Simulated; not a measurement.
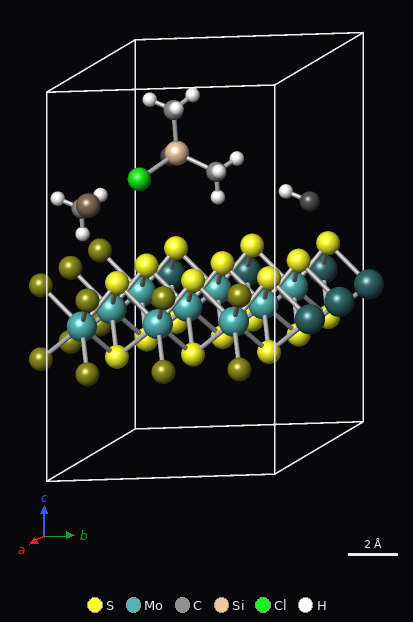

The structure (ball-and-stick view of the cell of the calculation, with the vacuum cut short, seen slightly off an axis; neighbours outside the cell are drawn fainter).

## Single-point calculation of Mo₉SiH₉C₃S₁₈Cl (part 1 of 2)

Mo₉SiH₉C₃S₁₈Cl (slab, 41 atoms in the cell), computed with DFT PBE+D3(BJ), scalar-relativistic, plane waves, PAW, no spin polarisation.

The structure derives from an entry of the Crystallography Open Database. It belongs to a series of runs on one base structure; here: the whole at its places in the relaxed adsorbed structure.

**Output**
```
Engine: dft, x86_64-unknown-linux-gnu
Pseudopotentials: kind: paw
Pseudopotential: S, paw, valence charge 6, recommended cutoff 420 eV (normal), S.paw
Pseudopotential: Mo, paw, valence charge 14, recommended cutoff 420 eV (normal), Mo.paw
Pseudopotential: C, paw, valence charge 4, recommended cutoff 420 eV (normal), C.paw
Pseudopotential: Si, paw, valence charge 4, recommended cutoff 420 eV (normal), Si.paw
Pseudopotential: Cl, paw, valence charge 7, recommended cutoff 420 eV (normal), Cl.paw
Pseudopotential: H, paw, valence charge 1, recommended cutoff 420 eV (normal), H.paw
Functional definition: PBE
  parameter kappa = 0.804
  parameter beta = 0.06672455060314922
  exchange = pbe_x(kappa = kappa, mu = beta*pi^2/3)
  correlation = pbe_c(beta = beta)
Crystal: 41 atoms, lattice volume = 1944.340 Å³
Basis set: ecut = 420 eV, 38063 PW (Γ), exchange–correlation on 128×128×360 points (8 copies of the dense FFT grid, shifted against one another)
Bands: 174, of which v1, the nominal top of the filled ones, is band 133 counted from 1 (132 counted from 0)
Symmetry: 1 space group operations
Space group: P1 (ITA 1), of the structure as read, at distance tolerance 1.2e-4 Å
k-points: 4
Non-local potential: S, projectors of the file, l = 0: 2, l = 1: 2, l = 2: 2
Non-local potential: Mo, projectors of the file, l = 0: 3, l = 1: 2, l = 2: 2, l = 3: 1
Non-local potential: C, projectors of the file, l = 0: 2, l = 1: 2, l = 2: 1
Non-local potential: Si, projectors of the file, l = 0: 2, l = 1: 2, l = 2: 2
Non-local potential: Cl, projectors of the file, l = 0: 2, l = 1: 2, l = 2: 2
Non-local potential: H, projectors of the file, l = 0: 2, l = 1: 1
PAW form: soft (Blöchl's): semilocal exchange-correlation on the pseudo side does not see the compensation charge
PAW one-centre angular grid: S, 110 points (default); XC on 64 Gauss nodes
PAW one-centre angular grid: Mo, 590 points (default); XC on 64 Gauss nodes
PAW one-centre angular grid: C, 110 points (default); XC on 64 Gauss nodes
PAW one-centre angular grid: Si, 110 points (default); XC on 64 Gauss nodes
PAW one-centre angular grid: Cl, 110 points (default); XC on 64 Gauss nodes
PAW one-centre angular grid: H, 110 points (default); XC on 64 Gauss nodes
Initial density: superposition of atomic densities (neutral atoms: chi_scale 0, normalization atom), corrected by the library's trained network
Initial wavefunctions: pseudopotential atomic-orbital guess
Functional: x = pbe(κ = 0.804, μ = 0.2195149727645171), c = pbe(β = 0.06672455060314922)
SCF iter   1: F=—  HF=-63490.289758 eV  |F-HF|=—  |Δ(HF+E_count)|=         —  Δρ=3.02e-3  dr2=1.26e-1  ethr=1.77e-3  p=0.282 e·Å  D=2.63e-2 V/Å  ΔV_dip=-0.66 eV  dr2_dipole=2.39e-3  V_vac-E_F(+/−)=4.53/5.19 eV  ⟨swp⟩=7.0  Hψ=3272  notcnv=0  defer=11
efield: sawtooth ramp at fractional position 0.9884 (placed from the atoms, in the widest stretch of the axis that holds none; the zero of the levels goes with the place), width 0.0400; the density the first Hamiltonian is built on has a dipole p = 0.282 e·Å; the dipole correction subtracts the counter field D = 2.63e-2 V/Å, which shifts the + side's vacuum level by -0.66 eV against the − side's; the planar-averaged density in the ramp window peaks in size at 4.8e-5 e/Å³
preconditioner: auto → Resta (q_TF=auto, 1.958 Å⁻¹)  ε∞=2.9  [insulator: Δε(μ)=1.781 eV  Ē_g=8.559 eV  σ=0.050 eV  W_gap=1.00  n_scr=224 (ndim 8)  ℏωp=11.7 eV  f_vac=0.654  D(μ)=0.00/eV (n_scr^D=0)  ε∞_Penn≈2.9  vacuum switching on, ρ_ref=5.3e-3 e/Å³]
SCF iter   2: F=—  HF=-63490.321729 eV  |F-HF|=—  |Δ(HF+E_count)|=   3.20e-2  Δρ=1.70e-3  dr2=5.33e-2  ethr=4.73e-5  p=0.238 e·Å  D=2.21e-2 V/Å  ΔV_dip=-0.56 eV  dr2_dipole=5.48e-4  V_vac-E_F(+/−)=4.54/5.10 eV  ⟨swp⟩=2.0  Hψ=1195  notcnv=0  defer=53
SCF iter   3: F=—  HF=-63490.349609 eV  |F-HF|=—  |Δ(HF+E_count)|=   2.79e-2  Δρ=1.45e-3  dr2=1.07e-1  ethr=2.00e-5  p=0.210 e·Å  D=1.96e-2 V/Å  ΔV_dip=-0.49 eV  dr2_dipole=2.06e-4  V_vac-E_F(+/−)=4.61/5.10 eV  ⟨swp⟩=2.5  Hψ=902  notcnv=0  defer=53
SCF iter   4: F=—  HF=-63490.345269 eV  |F-HF|=—  |Δ(HF+E_count)|=   4.34e-3  Δρ=4.71e-4  dr2=1.09e-2  ethr=2.00e-5  p=0.192 e·Å  D=1.78e-2 V/Å  ΔV_dip=-0.45 eV  dr2_dipole=2.02e-5  V_vac-E_F(+/−)=4.60/5.05 eV  ⟨swp⟩=2.0  Hψ=899  notcnv=0  defer=67
SCF iter   5: F=—  HF=-63490.344451 eV  |F-HF|=—  |Δ(HF+E_count)|=   8.18e-4  Δρ=1.96e-4  dr2=1.51e-3  ethr=4.11e-6  p=0.186 e·Å  D=1.73e-2 V/Å  ΔV_dip=-0.43 eV  dr2_dipole=1.69e-6  V_vac-E_F(+/−)=4.60/5.03 eV  ⟨swp⟩=2.0  Hψ=927  notcnv=0  defer=119
SCF iter   6: F=—  HF=-63490.344280 eV  |F-HF|=—  |Δ(HF+E_count)|=   1.71e-4  Δρ=7.81e-5  dr2=1.17e-4  ethr=5.69e-7  p=0.183 e·Å  D=1.70e-2 V/Å  ΔV_dip=-0.43 eV  dr2_dipole=7.19e-7  V_vac-E_F(+/−)=4.60/5.03 eV  ⟨swp⟩=2.0  Hψ=855  notcnv=0  defer=119
SCF iter   7: F=—  HF=-63490.344387 eV  |F-HF|=—  |Δ(HF+E_count)|=   1.07e-4  Δρ=3.49e-5  dr2=4.88e-5  ethr=4.41e-8  p=0.181 e·Å  D=1.69e-2 V/Å  ΔV_dip=-0.42 eV  dr2_dipole=3.52e-7  V_vac-E_F(+/−)=4.60/5.03 eV  ⟨swp⟩=2.0  Hψ=955  notcnv=0  defer=119
SCF iter   8: F=—  HF=-63490.345180 eV  |F-HF|=—  |Δ(HF+E_count)|=   7.93e-4  Δρ=2.59e-5  dr2=3.28e-5  ethr=1.83e-8  p=0.182 e·Å  D=1.69e-2 V/Å  ΔV_dip=-0.42 eV  dr2_dipole=4.63e-7  V_vac-E_F(+/−)=4.60/5.03 eV  ⟨swp⟩=2.0  Hψ=883  notcnv=0  defer=119
SCF iter   9: F=—  HF=-63490.345178 eV  |F-HF|=—  |Δ(HF+E_count)|=   2.60e-6  Δρ=6.71e-6  dr2=9.54e-7  ethr=1.23e-8  p=0.181 e·Å  D=1.69e-2 V/Å  ΔV_dip=-0.42 eV  dr2_dipole=6.44e-8  V_vac-E_F(+/−)=4.61/5.03 eV  ⟨swp⟩=2.0  Hψ=735  notcnv=0  defer=119
SCF iter  10: F=—  HF=-63490.345179 eV  |F-HF|=—  |Δ(HF+E_count)|=   7.86e-7  Δρ=3.01e-6  dr2=7.53e-7  ethr=3.59e-10  p=0.181 e·Å  D=1.68e-2 V/Å  ΔV_dip=-0.42 eV  dr2_dipole=8.98e-8  V_vac-E_F(+/−)=4.61/5.03 eV  ⟨swp⟩=2.5  Hψ=911  notcnv=0  defer=119
SCF iter  11: F=—  HF=-63490.345178 eV  |F-HF|=—  |Δ(HF+E_count)|=   1.09e-7  Δρ=1.75e-6  dr2=1.01e-7  ethr=2.83e-10  p=0.181 e·Å  D=1.69e-2 V/Å  ΔV_dip=-0.42 eV  dr2_dipole=2.01e-8  V_vac-E_F(+/−)=4.61/5.03 eV  ⟨swp⟩=2.0  Hψ=828  notcnv=0  defer=119
SCF iter  12: F=-63490.345179 eV  HF=-63490.345179 eV  |F-HF|=6.70e-8  |Δ(HF+E_count)|=   1.98e-7  Δρ=8.40e-7  dr2=2.38e-8  ethr=3.76e-11  p=0.181 e·Å  D=1.69e-2 V/Å  ΔV_dip=-0.42 eV  dr2_dipole=1.49e-9  V_vac-E_F(+/−)=4.61/5.03 eV  ⟨swp⟩=22.0  Hψ=3724  notcnv=0
SCF 1 converged in 12 iterations: F = -63490.345179 eV  dr2 = 2.38e-8
  greatest PAW one-centre occupation: 0.998 electrons in one spin orbital (limit 2), on the Mo atom at site 13 (counted from 0), in its partial waves of l = 0
```

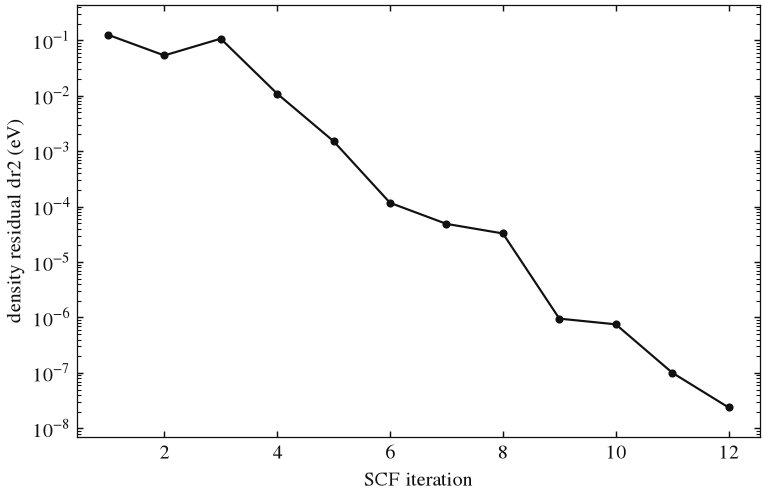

Convergence of the self-consistent field: density residual dr2 against the SCF iteration. The residual comes down, with one marked jump up, by a factor of about 2, at step 3.

```
SCF converged after 12 iterations
Free energy (F): -63490.345179 eV
Harris-Foulkes:  -63490.345179 eV  (|F-HF|=6.70e-8)
Internal energy: -63490.345179 eV  (E = F + TS)
E sigma→0 (E₀):  -63490.345179 eV
Fermi energy:    -0.413756 eV
Dipole field:    D = 0.016838 V/Å  (p = 0.180923 e·Å, saw-weighted, corrected)
Work function:   Φ+ = 4.6056 eV   Φ− = 5.0281 eV
Levels:          The Fermi level and band energies are counted from a zero that moves with the ramp; work functions are not
--- Per-component energies (eV) ---
  E_band       = -4327.360695
  E_kinetic    = 6508.363471
  E_local      = -204014.520474  (includes V_loc(G=0)·N_el)
  E_nonlocal   = 1942.644249
  E_hartree    = 98365.181935
  E_xc         = -3795.862744
  E_vxc        = -4098.690515  (∫ρ·V_xc dr)
  E_paw        = -41089.534169  (= ΣΔE_a)
  E_vpaw       = -1406.808618  (= ΣTr[D̂ρ^β])
  E_aug_tail   = -0.011724  (compensation charges beyond the density's cutoff)
  E_efield     = 0.001523  (sawtooth field / dipole correction)
  E_vefield    = 11.282297  (∫n·V_field dr)
  E_ewald      = 78602.907033
  E_disp       = -9.514278  (pairwise vdW)
  E_smearing   = -0.000000  (= −TS)
  E_closure    = 0.000000  (closes the sum)
  Σ components = -63490.345179   (vs F -63490.345179, Δ=0.00e0)
--- Forces (eV/Å), atoms counted from 1 ---
  atom   1  S     -0.00413073    -0.00674198    -0.00684792
  atom   2  S     -0.00336505    -0.00401284     0.00278628
  atom   3  S     -0.00335181     0.00192658     0.00101147
  atom   4  S      0.00188270    -0.00260672    -0.00031074
  atom   5  S      0.00140445     0.00035735    -0.00432598
  atom   6  S      0.00317666     0.00469733     0.00339661
  atom   7  S      0.00686590    -0.00339548     0.00994624
  atom   8  S      0.00257853     0.00001829     0.00160323
  atom   9  S      0.00203627     0.00806492    -0.00485776
  atom  10  Mo     0.00460979    -0.00335495     0.00133576
  atom  11  Mo     0.00050110     0.00922998     0.00024491
  atom  12  Mo     0.00759947     0.00080656    -0.00097043
  atom  13  Mo     0.00114343    -0.00652736    -0.00058412
  atom  14  Mo    -0.00013478     0.00152595     0.00034497
  atom  15  Mo    -0.00725036     0.00208507    -0.00114833
  atom  16  Mo    -0.00615934    -0.00457627     0.00058573
  atom  17  Mo    -0.00005389     0.00104581     0.00026487
  atom  18  Mo    -0.00043403    -0.00002482     0.00015523
  atom  19  S      0.00309465     0.00162671    -0.00110951
  atom  20  S      0.00184949     0.00157559     0.00052693
  atom  21  S      0.00004045    -0.00013776     0.00182685
  atom  22  S     -0.00235762     0.00196956    -0.00099787
  atom  23  S      0.00001420    -0.00025564     0.00087839
  atom  24  S     -0.00061717    -0.00243236     0.00035285
  atom  25  S     -0.00089373     0.00232399    -0.00294805
  atom  26  S     -0.00223140     0.00118748     0.00028525
  atom  27  S      0.00088881    -0.00390779    -0.00163276
  atom  28  C      0.00539744     0.00837893    -0.01364370
  atom  29  Si     0.00104578    -0.01022116     0.00576737
  atom  30  C      0.01264820     0.00137441    -0.00445991
  atom  31  C     -0.00436792    -0.00551937    -0.01195167
  atom  32  Cl    -0.00088971     0.00323764     0.00586074
  atom  33  H     -0.00410850     0.00023224    -0.00063495
  atom  34  H     -0.00029543     0.00009035     0.00165281
  atom  35  H     -0.00116807     0.00217851     0.00915237
  atom  36  H     -0.00390688    -0.00819665     0.00136200
  atom  37  H     -0.01355144     0.00430887     0.00233120
  atom  38  H     -0.00403011     0.00080278    -0.00144079
  atom  39  H     -0.00211340     0.00205677    -0.00049540
  atom  40  H      0.00678643    -0.00054100     0.00593609
  atom  41  H      0.00187458     0.00133408     0.00065754
  max |Σ_I F_I| component: 9.42e-5 eV/Å
--- Band table (eV) ---
  k-point 0: bands = ["-62.1374", "-62.1075", "-62.1071", "-62.1067", "-62.1047", "-62.1035", "-62.1034", "-62.0896", "-62.0889", "-36.3617", "-36.3615", "-36.3610", "-36.3596", "-36.3594", "-36.3583", "-36.3582", "-36.3576", "-36.3127", "-36.3127", "-36.2972", "-36.2371", "-36.2366", "-36.2364", "-36.2338", "-36.2328", "-36.2326", "-36.2037", "-36.2031", "-36.1243", "-36.1235", "-36.1233", "-36.1224", "-36.1217", "-36.1211", "-36.0518", "-36.0518", "-15.8250", "-15.4786", "-14.1752", "-14.1218",
      "-14.1210", "-14.1200", "-14.1096", "-14.1088", "-14.1069", "-13.6189", "-13.6171", "-13.6146", "-13.6059", "-13.6050", "-13.6039", "-13.3745", "-13.2376", "-13.2362", "-13.2075", "-13.2071", "-12.5886", "-12.5544", "-7.4421", "-7.0041", "-6.7936", "-6.7929", "-6.6274", "-6.6159", "-6.6003", "-6.5999", "-6.5979", "-6.5933", "-6.0966", "-5.9972", "-5.9627", "-5.8738", "-5.8571", "-5.6101", "-5.5638", "-5.5545", "-5.5517", "-5.5509", "-5.4980", "-5.4335",
      "-5.4278", "-5.4181", "-5.3716", "-5.2614", "-5.2246", "-5.2194", "-5.2154", "-5.2075", "-5.1725", "-4.9819", "-4.8607", "-4.8579", "-4.2463", "-4.2145", "-4.1791", "-4.1390", "-4.1353", "-4.1345", "-4.1340", "-4.1313", "-4.1305", "-3.8759", "-3.8758", "-3.7051", "-3.6949", "-3.5038", "-3.4969", "-3.1936", "-3.0102", "-2.9868", "-2.9861", "-2.9769", "-2.9681", "-2.9437", "-2.7520", "-2.7515", "-2.6415", "-2.6041", "-2.6000", "-2.5979",
      "-2.5955", "-2.5935", "-2.5911", "-2.5862", "-2.3100", "-2.3087", "-2.3074", "-2.3021", "-2.2988", "-2.2874", "-1.3590", "-1.3040", "-1.3035", "0.4762", "0.4763", "0.9777", "0.9788", "0.9800", "0.9818", "0.9834", "0.9839", "1.0402", "1.0457", "1.0474", "1.0515", "1.0558", "1.0723", "1.5361", "1.5362", "1.7191", "1.7218", "1.7717", "1.7717", "2.1373", "2.1398", "2.1427", "2.1453", "2.1517", "2.1719", "2.3073",
      "2.3111", "2.8536", "2.8565", "2.8591", "2.8604", "2.8637", "2.8653", "3.2965", "3.6916", "3.6995", "4.1020", "4.1651", "4.4335", "4.7825"]
```

Timing: the PBE+D3(BJ) single point behind this (41 atoms in its input) took 15 s of wall time on 8 threads of AMD EPYC 7R43 (Zen 3), with a peak memory of 6.4 GiB. Command: `dft run input.yaml --threads 8 --pin off --max-ram 20480MiB --backend cpu --events-out ev --progress --plain --runs-dir out`. The host was shared, so the time is rough. The program was a development build.
